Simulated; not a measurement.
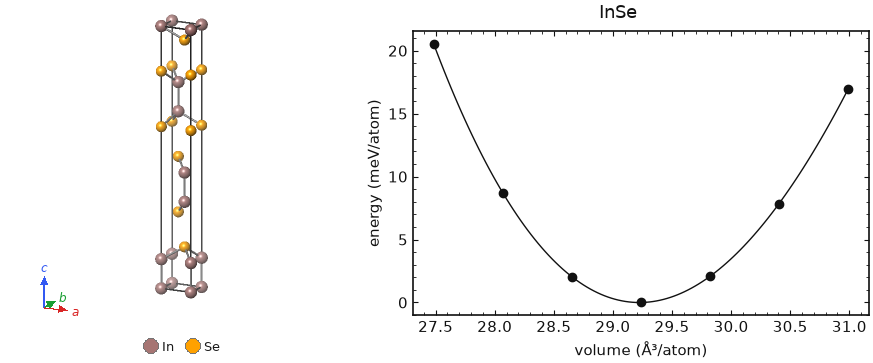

The picture above shows the energy against volume for InSe, space group R3m (No. 160). The conventional cell is drawn beside the plot.

Starting cell:
```
CELL_PARAMETERS angstrom
2.00000 1.15470 8.44000
-2.00000 1.15470 8.44000
0.00000 -2.30940 8.44000
ATOMIC_POSITIONS crystal
In 0.88860 0.88860 0.88860
In 0.00000 0.00000 0.00000
Se 0.17190 0.17190 0.17190
Se 0.38350 0.38350 0.38350
```

Computed with an electronic-structure code: all-electron LAPW DFT, no spin polarisation; energies at scaled volumes of the given cell, shape and fractions fixed, counted from the fit's minimum, third-order Birch-Murnaghan fit. Level: r2SCAN-PBE.

- k mesh: 8×8×8
- occupations: tetrahedron
- potentials: all electron LAPW, scalar relativistic
- program settings: basis error eV/atom 0.001

This calculation gives: equilibrium volume 29.22 Å³/atom and bulk modulus 56.7 GPa.

Now the level changes from r2SCAN-PBE to PBE. The second calculation uses smearing width 0.05 eV and occupations Fermi–Dirac. What happens?

The equilibrium volume rises from 29.22 to 30.90 Å³/atom (+5.7 %) and the bulk modulus falls from 56.7 to 43.6 GPa (−23 %).

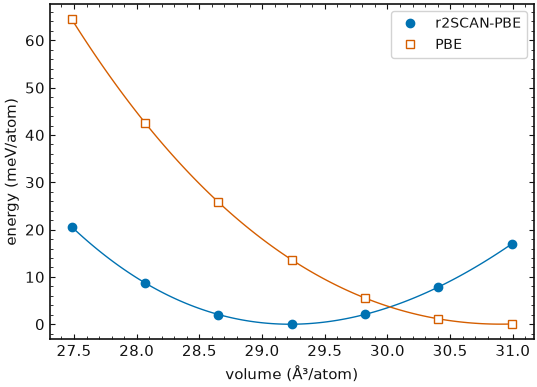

The two results together.

For r2SCAN-PBE, limits of the calculation: the program warns: tetrahedron derivatives may miss energy slope; shape and atomic fractions are frozen while scaling, which makes layered, chain and framework solids too stiff.

For PBE, limits of the calculation: the fit and the printed pressures don't fully agree, or the minimum lies near the end of the range; shape and atomic fractions are frozen while scaling, which makes layered, chain and framework solids too stiff.

V0 and the bulk modulus come from third-order Birch–Murnaghan fits.

Wall time of the runs with 4 atoms in the input: r2SCAN-PBE equation of state, 10 min on 2 threads of Arm Neoverse V2; PBE equation of state, 11 min on 2 threads of Intel Xeon at 2.7 GHz. The times give a sense of scale, and aren't a controlled comparison. The hosts were shared, and the program was a development build.
